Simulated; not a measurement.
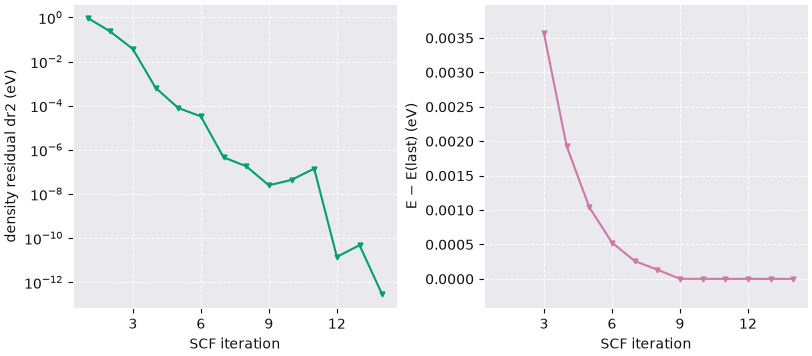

The plot shows the SCF iterations of a calculation: density residual dr2, Harris–Foulkes energy less its last value. The first two energies lie far off the scale and aren't drawn.

GaP (2 atoms in the cell), run with an electronic-structure code.

```
crystal:
  lattice:
    - [0.0, 2.7530800644, 2.7530800644]
    - [2.7530800644, 0.0, 2.7530800644]
    - [2.7530800644, 2.7530800644, 0.0]
  atoms:
    - { symbol: Ga, position: [0.0, 0.0, 0.0], spin: 0.2 }
    - { symbol: P, position: [0.75, 0.75, 0.75], spin: 0.2 }
basis:
  ecutwfc: 420
  ecutrho_ratio: 4
kpoints:
  mp_grid: { grid: [10, 10, 10] }
hamiltonian:
  xc: pbe
scf:
  occupations: { method: gaussian, width: 0.05 }
output:
  forces: true
  stress: true
accuracy: high
magnetization:
  spin_polarized: true
```

Run as:
```bash
dft run input.yaml --threads 4 --pin off --max-ram 7168MiB --backend cpu --events-out ev --progress --plain --runs-dir out
```

How did this run end?

Answer. Converged, in 14 iterations. The residual falls unevenly and jumps up by a factor of two or more twice on the way down. The program keeps the magnetisation out of the quasi-Newton mixer until iteration 7 and then restarts the mixer with it.
